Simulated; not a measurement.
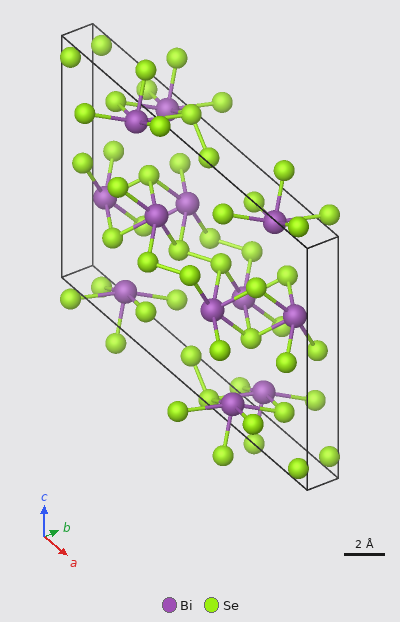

The input geometry (ball-and-stick view of the cell 2 times as large as that of the calculation, set on its symmetry axes, seen slightly off an axis; bonded neighbours outside the cell are drawn too). An atom can appear more than once, as a periodic image. Near neighbours in the periodic cell (some may lie outside the picture): Bi has 5 Se at 2.72 to 3.00 Å; Se has 2 Bi at 2.96 to 3.00 Å and 1 Se at 2.36 to 2.37 Å; Se has 3 Bi at 2.72 to 2.97 Å.

## BiSe$_{2}$: single-point calculation

- system: BiSe$_{2}$ (12 atoms in the cell)
- method: DFT PBE, scalar-relativistic, plane waves, PAW, no spin polarisation

The structure derives from a Materials Project entry. Figures and captions count atoms from 1; the log counts them from 0 in places.

The input:
```yaml
crystal:
  lattice:
    - [8.3974164807, -2.09624525, 0.0]
    - [8.3974164807, 2.09624525, 0.0]
    - [-7.458687384, 0.0, 9.8863387349]
  atoms:
    - { symbol: Bi, position: [0.69578928, 0.69578928, 0.08787864] }
    - { symbol: Bi, position: [0.30421072, 0.30421072, 0.91212136] }
    - { symbol: Bi, position: [0.3860247, 0.3860247, 0.59511038] }
    - { symbol: Bi, position: [0.6139753, 0.6139753, 0.40488962] }
    - { symbol: Se, position: [0.03598558, 0.03598558, 0.9418263] }
    - { symbol: Se, position: [0.96401442, 0.96401442, 0.0581737] }
    - { symbol: Se, position: [0.9144219, 0.9144219, 0.45231471] }
    - { symbol: Se, position: [0.0855781, 0.0855781, 0.54768529] }
    - { symbol: Se, position: [0.65725614, 0.65725614, 0.84092246] }
    - { symbol: Se, position: [0.34274386, 0.34274386, 0.15907754] }
    - { symbol: Se, position: [0.20777549, 0.20777549, 0.34533598] }
    - { symbol: Se, position: [0.79222451, 0.79222451, 0.65466402] }
basis:
  ecutwfc: 420
kpoints:
  mp_grid: { grid: [4, 4, 2] }
hamiltonian:
  xc: pbe
scf:
  occupations: { method: gaussian, width: 0.1 }
output:
  forces: true
  stress: true
  eigenvalues: true
```

Launch command:
```bash
dft run input.yaml --threads 4 --pin off --max-ram 9216MiB --backend cpu --events-out ev --progress --plain --runs-dir out
```

What the program printed:
```
basis.fft_grid_basis auto: the FFT boxes are laid along the combinations [[1, -1, 0], [0, 1, 0], [1, 0, 1]] of the cell's own vectors, 4.192, 8.655 and 10.150 Å long. The dense box has 30×60×72 points. Along the cell's own vectors, as sized, it would have 60×60×90, 2.50 times as many. Of the 4 symmetry operations that the crystal satisfies within crystal.symmetry.tolerance (time reversal apart; of a slab, those that keep its plane) the dense box along the cell's own vectors carries 4, and the one as laid loses 2 of those. basis.fft_grid_basis: typed keeps the cell's own vectors: state it where this run's energies or levels are differenced outside the engine with another run's, or held beside a run that keeps those vectors.
Engine: dft, x86_64-unknown-linux-gnu
Pseudopotentials: kind: paw
Pseudopotential: Bi, paw, valence charge 15, recommended cutoff 420 eV (normal), Bi.paw
Pseudopotential: Se, paw, valence charge 16, recommended cutoff 420 eV (normal), Se.paw
Functional definition: PBE
  parameter kappa = 0.804
  parameter beta = 0.06672455060314922
  exchange = pbe_x(kappa = kappa, mu = beta*pi^2/3)
  correlation = pbe_c(beta = beta)
Crystal: 12 atoms, lattice volume = 348.059 Å³
Basis set: ecut = 420 eV, 6767 PW (Γ), FFT grids on a1−a2, a2, a1+a3, exchange–correlation on 60×120×144 points (8 copies of the dense FFT grid, shifted against one another)
Bands: 113, of which v1, the nominal top of the filled ones, is band 94 counted from 1 (93 counted from 0)
Symmetry: 4 space group operations
Space group: C2/m (ITA 12), of the structure as read, at distance tolerance 7.0e-5 Å
k-points: 14 of 32
Non-local potential: Bi, projectors of the file, l = 0: 2, l = 1: 2, l = 2: 2, l = 3: 2
Non-local potential: Se, projectors of the file, l = 0: 2, l = 1: 2, l = 2: 3, l = 3: 1
PAW form: soft (Blöchl's): semilocal exchange-correlation on the pseudo side does not see the compensation charge
PAW one-centre angular grid: Bi, 590 points (default); XC on 64 Gauss nodes
PAW one-centre angular grid: Se, 590 points (default); XC on 64 Gauss nodes
Initial density: superposition of atomic densities (neutral atoms: chi_scale 0, normalization atom), corrected by the library's trained network
Initial wavefunctions: pseudopotential atomic-orbital guess
Functional: x = pbe(κ = 0.804, μ = 0.2195149727645171), c = pbe(β = 0.06672455060314922)
SCF iter   1: F=—  HF=-93342.260388 eV  |F-HF|=—  |Δ(HF+E_count)|=         —  Δρ=1.60e-3  dr2=1.04e-2  ethr=1.77e-3  ⟨swp⟩=7.3  Hψ=6110  notcnv=0  defer=9
preconditioner: auto → Resta (q_TF=auto, 2.462 Å⁻¹)  ε∞=4.0  [insulator: Δε(μ)=0.898 eV  Ē_g=9.446 eV  σ=0.100 eV  W_gap=1.00  n_scr=90 (ndim 8)  ℏωp=16.4 eV  f_vac=0.048  D(μ)=0.00/eV (n_scr^D=0)  ε∞_Penn≈4.0]
SCF iter   2: F=—  HF=-93342.257772 eV  |F-HF|=—  |Δ(HF+E_count)|=   2.62e-3  Δρ=8.52e-4  dr2=2.13e-3  ethr=5.52e-6  ⟨swp⟩=2.0  Hψ=2743  notcnv=0  defer=13
SCF iter   3: F=—  HF=-93342.258762 eV  |F-HF|=—  |Δ(HF+E_count)|=   9.90e-4  Δρ=3.41e-4  dr2=4.26e-4  ethr=1.13e-6  ⟨swp⟩=2.0  Hψ=2432  notcnv=0
automatic band count: iteration 3 solves 109 bands in place of 113: the levels show a gap, and the empty bands left out lie too high to hold charge; the band table lists the bands solved (type scf.n_extra_bands for more)
SCF iter   4: F=—  HF=-93342.259030 eV  |F-HF|=—  |Δ(HF+E_count)|=   2.68e-4  Δρ=1.03e-4  dr2=4.19e-5  ethr=2.27e-7  ⟨swp⟩=2.0  Hψ=1890  notcnv=0
SCF iter   5: F=—  HF=-93342.259083 eV  |F-HF|=—  |Δ(HF+E_count)|=   5.26e-5  Δρ=3.80e-5  dr2=1.10e-5  ethr=2.23e-8  ⟨swp⟩=2.0  Hψ=2730  notcnv=0
SCF iter   6: F=—  HF=-93342.259084 eV  |F-HF|=—  |Δ(HF+E_count)|=   1.18e-6  Δρ=1.63e-5  dr2=1.41e-6  ethr=5.84e-9  ⟨swp⟩=2.0  Hψ=2730  notcnv=0
SCF iter   7: F=—  HF=-93342.259085 eV  |F-HF|=—  |Δ(HF+E_count)|=   1.65e-6  Δρ=6.87e-6  dr2=3.31e-7  ethr=7.49e-10  ⟨swp⟩=2.0  Hψ=2366  notcnv=0
SCF iter   8: F=-93342.259085 eV  HF=-93342.259085 eV  |F-HF|=1.63e-8  |Δ(HF+E_count)|=   1.02e-7  Δρ=2.56e-6  dr2=3.19e-8  ethr=5.32e-11  ⟨swp⟩=8.4  Hψ=6609  notcnv=0
SCF 1 converged in 8 iterations: F = -93342.259085 eV  dr2 = 3.19e-8
  greatest PAW one-centre occupation: 1.000 electrons in one spin orbital (limit 2), on the Se atom at site 7 (counted from 0), in its partial waves of l = 2
```

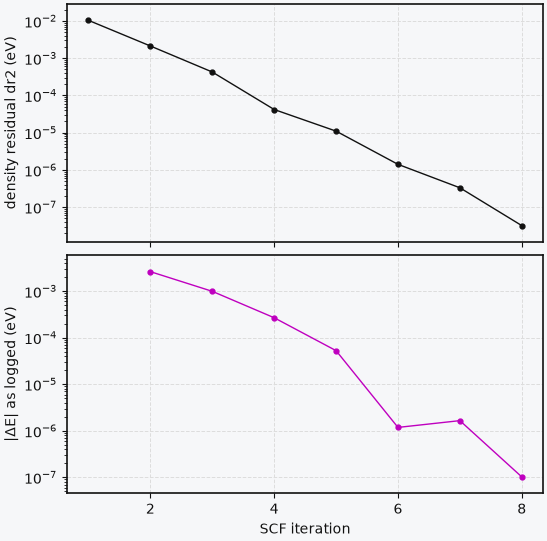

Convergence of the self-consistent field: density residual dr2 and size of the energy change against the SCF iteration. The residual falls at every step.

```
SCF converged after 8 iterations
Free energy (F): -93342.259085 eV
Harris-Foulkes:  -93342.259085 eV  (|F-HF|=1.63e-8)
Internal energy: -93342.259085 eV  (E = F + TS)
E sigma→0 (E₀):  -93342.259085 eV
Fermi energy:    8.604040 eV
--- Per-component energies (eV) ---
  E_band       = -3557.593632
  E_kinetic    = 2148.857213
  E_local      = -26516.782356  (includes V_loc(G=0)·N_el)
  E_nonlocal   = -2515.861768
  E_hartree    = 12041.929751
  E_xc         = -1438.909590
  E_vxc        = -1361.561744  (∫ρ·V_xc dr)
  E_paw        = -57943.740732  (= ΣΔE_a)
  E_vpaw       = 603.902540  (= ΣTr[D̂ρ^β])
  E_aug_tail   = -0.006509  (compensation charges beyond the density's cutoff)
  E_ewald      = -19117.745095
  E_smearing   = -0.000000  (= −TS)
  E_closure    = -0.000000  (closes the sum)
  Σ components = -93342.259085   (vs F -93342.259085, Δ=0.00e0)
--- Forces (eV/Å), atoms counted from 1 ---
  atom   1  Bi    -0.07150870     0.00000000     0.13736256
  atom   2  Bi     0.07150870     0.00000000    -0.13736256
  atom   3  Bi     0.07332625     0.00000000     0.15682668
  atom   4  Bi    -0.07332625     0.00000000    -0.15682668
  atom   5  Se     0.13441219     0.00000000    -0.19366673
  atom   6  Se    -0.13441219     0.00000000     0.19366673
  atom   7  Se    -0.17484635     0.00000000    -0.20431783
  atom   8  Se     0.17484635     0.00000000     0.20431783
  atom   9  Se    -0.06449200     0.00000000    -0.18185840
  atom  10  Se     0.06449200     0.00000000     0.18185840
  atom  11  Se     0.03844047     0.00000000    -0.18872140
  atom  12  Se    -0.03844047     0.00000000     0.18872140
  max |Σ_I F_I| component: 2.78e-17 eV/Å
--- Stress (GPa, compression-positive) ---
        1.405278       0.000000      -0.019471
        0.000000       1.266462       0.000000
       -0.019472       0.000000       1.213460
  P = ⅓ Tr σ = 1.2951 GPa (12.951 kbar)
--- Band table (eV; the first three rows and the last of 14) ---
  k-point 0: bands = ["-39.6034", "-39.5259", "-39.5118", "-39.5085", "-39.4902", "-39.4890", "-39.4864", "-39.4148", "-39.4005", "-39.3918", "-39.3822", "-39.3678", "-39.3349", "-39.3343", "-39.3327", "-39.3320", "-39.2159", "-39.2147", "-39.2138", "-39.2124", "-38.9758", "-38.9757", "-38.9513", "-38.9511", "-38.9507", "-38.9506", "-38.9418", "-38.9417", "-38.9224", "-38.9222", "-38.9177", "-38.9175", "-38.8848", "-38.8846", "-38.8832", "-38.8831", "-38.8644", "-38.8642", "-38.8628", "-38.8627", "-14.8022", "-14.7968", "-14.7916", "-14.7884", "-14.7860", "-14.7826", "-14.7750", "-14.7716", "-14.7696", "-14.7651", "-14.7641", "-14.7624", "-14.7617", "-14.7572", "-14.7554", "-14.7537", "-14.7470", "-14.7399", "-14.7386", "-14.7306", "-6.4092", "-6.0907", "-5.1350", "-4.9695", "-4.2744", "-4.0800", "-3.8618", "-3.7661", "-1.6451", "-1.4326", "-1.2119", "-0.6928", "3.3219", "3.8692", "4.3155", "4.4951", "5.0845", "5.2886", "5.3121", "5.4329", "5.4683", "5.6073", "5.7390", "6.1596", "6.2568", "6.3165", "6.9916", "7.1205", "7.1561", "7.3114", "7.5568", "7.8987", "7.9636", "8.0599", "9.0470", "9.4504", "9.7013", "10.1801", "10.1942", "10.4920", "10.5714", "10.5794", "10.8102", "11.1282", "11.2394", "11.2912", "11.5909", "12.5376", "13.3989"]
  k-point 1: bands = ["-39.6034", "-39.5259", "-39.5118", "-39.5085", "-39.4902", "-39.4890", "-39.4864", "-39.4148", "-39.4005", "-39.3918", "-39.3822", "-39.3678", "-39.3349", "-39.3343", "-39.3327", "-39.3320", "-39.2159", "-39.2147", "-39.2138", "-39.2124", "-38.9758", "-38.9757", "-38.9513", "-38.9511", "-38.9507", "-38.9506", "-38.9418", "-38.9417", "-38.9224", "-38.9222", "-38.9177", "-38.9175", "-38.8848", "-38.8846", "-38.8832", "-38.8831", "-38.8644", "-38.8642", "-38.8628", "-38.8627", "-14.8022", "-14.7968", "-14.7916", "-14.7884", "-14.7860", "-14.7827", "-14.7750", "-14.7716", "-14.7696", "-14.7651", "-14.7641", "-14.7624", "-14.7617", "-14.7572", "-14.7554", "-14.7537", "-14.7470", "-14.7399", "-14.7386", "-14.7306", "-6.3303", "-6.1898", "-5.0737", "-5.0724", "-4.1891", "-4.0250", "-3.8526", "-3.8241", "-1.6331", "-1.5795", "-0.9487", "-0.8657", "3.3642", "3.5438", "4.3273", "4.3553", "5.2419", "5.2432", "5.5751", "5.6576", "5.7660", "5.7748", "5.9219", "6.0468", "6.4958", "6.6375", "6.7604", "6.9765", "6.9815", "7.0244", "7.1388", "7.3101", "7.9539", "8.0404", "9.4947", "9.6301", "9.9718", "10.0736", "10.3121", "10.3274", "10.4744", "10.5770", "10.9393", "10.9645", "11.3377", "11.3538", "11.6290", "11.9519", "13.3496"]
  k-point 2: bands = ["-39.6034", "-39.5258", "-39.5118", "-39.5085", "-39.4902", "-39.4890", "-39.4864", "-39.4148", "-39.4005", "-39.3918", "-39.3822", "-39.3678", "-39.3350", "-39.3342", "-39.3328", "-39.3320", "-39.2159", "-39.2146", "-39.2138", "-39.2123", "-38.9757", "-38.9757", "-38.9513", "-38.9512", "-38.9507", "-38.9506", "-38.9418", "-38.9417", "-38.9224", "-38.9223", "-38.9177", "-38.9176", "-38.8848", "-38.8846", "-38.8831", "-38.8831", "-38.8644", "-38.8643", "-38.8627", "-38.8627", "-14.7992", "-14.7967", "-14.7887", "-14.7869", "-14.7865", "-14.7801", "-14.7732", "-14.7723", "-14.7719", "-14.7659", "-14.7641", "-14.7640", "-14.7587", "-14.7557", "-14.7532", "-14.7525", "-14.7468", "-14.7447", "-14.7363", "-14.7336", "-6.1134", "-5.8747", "-4.9762", "-4.9118", "-4.0859", "-3.9411", "-3.5790", "-3.3912", "-2.1513", "-1.8565", "-1.3617", "-1.0904", "3.5018", "3.7586", "3.8857", "4.1717", "4.2414", "4.4875", "4.5750", "4.9870", "5.4048", "5.6286", "5.8651", "5.8872", "6.0085", "6.1549", "6.3548", "6.4306", "6.8352", "7.0216", "7.2437", "7.4771", "7.5190", "7.7340", "9.7408", "10.1839", "10.3009", "10.4717", "10.6722", "10.8444", "10.9405", "11.1435", "11.3125", "11.3886", "11.4603", "11.7067", "11.9109", "11.9720", "14.3086"]
  k-point 13: bands = ["-39.6034", "-39.5258", "-39.5118", "-39.5085", "-39.4902", "-39.4890", "-39.4864", "-39.4148", "-39.4005", "-39.3918", "-39.3822", "-39.3678", "-39.3349", "-39.3343", "-39.3327", "-39.3320", "-39.2159", "-39.2147", "-39.2138", "-39.2124", "-38.9758", "-38.9757", "-38.9513", "-38.9511", "-38.9507", "-38.9506", "-38.9418", "-38.9417", "-38.9224", "-38.9222", "-38.9177", "-38.9175", "-38.8848", "-38.8846", "-38.8832", "-38.8831", "-38.8644", "-38.8642", "-38.8628", "-38.8627", "-14.8022", "-14.7967", "-14.7920", "-14.7885", "-14.7858", "-14.7822", "-14.7752", "-14.7717", "-14.7696", "-14.7651", "-14.7639", "-14.7627", "-14.7617", "-14.7574", "-14.7550", "-14.7536", "-14.7470", "-14.7399", "-14.7385", "-14.7306", "-6.1480", "-6.0121", "-5.5712", "-5.5586", "-4.0024", "-3.9902", "-3.2054", "-3.1147", "-2.3602", "-2.3040", "-0.7442", "-0.7098", "3.8185", "4.0919", "4.2573", "4.3419", "4.8627", "4.9028", "4.9351", "5.0303", "6.0059", "6.1003", "6.4655", "6.4905", "6.5505", "6.5807", "6.8950", "6.9188", "6.9593", "6.9808", "7.0982", "7.2520", "7.6695", "7.6852", "9.4287", "9.5402", "9.7622", "9.9660", "10.5061", "10.6878", "10.7320", "10.7975", "11.1185", "11.1457", "11.3190", "11.4655", "11.5814", "11.7215", "13.2367"]
```

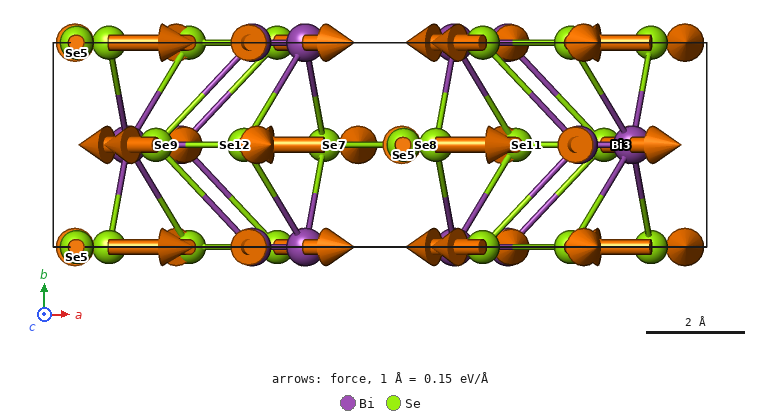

Forces on the atoms as orange arrows (ball-and-stick view of the cell 2 times as large as that of the calculation, set on its symmetry axes, along the c axis; atoms are numbered from 1 in the order of the input). The largest act on Se7, Se8 (0.27 eV/Å); Se5, Se6 (0.24 eV/Å); Se9, Se10, Se11, Se12 (0.19 eV/Å); Bi3, Bi4 (0.17 eV/Å), among others. The geometry is not a stationary point of this energy.

Results in brief:

| quantity | value |
| --- | --- |
| outcome | converged |
| space group (tolerance 0.01 Å) | C2/m (12) |
| electrons treated | 188 |
| free energy | −93342.2591 eV |
| Fermi energy | 8.604 eV |
| gap on the k-point mesh | 0.90 eV |
| pressure | 1.30 GPa |
| largest force (length of the vector) | 0.269 eV/Å |
| hardware | 4 threads of Intel Xeon @ 2.50GHz (Skylake/Cascade Lake), 189 GiB of memory available, shared host |
| wall time | 17 s (CPU time 63 s) |
| peak memory | 1.3 GiB |

Spin–orbit coupling is left out, which matters for Bi.
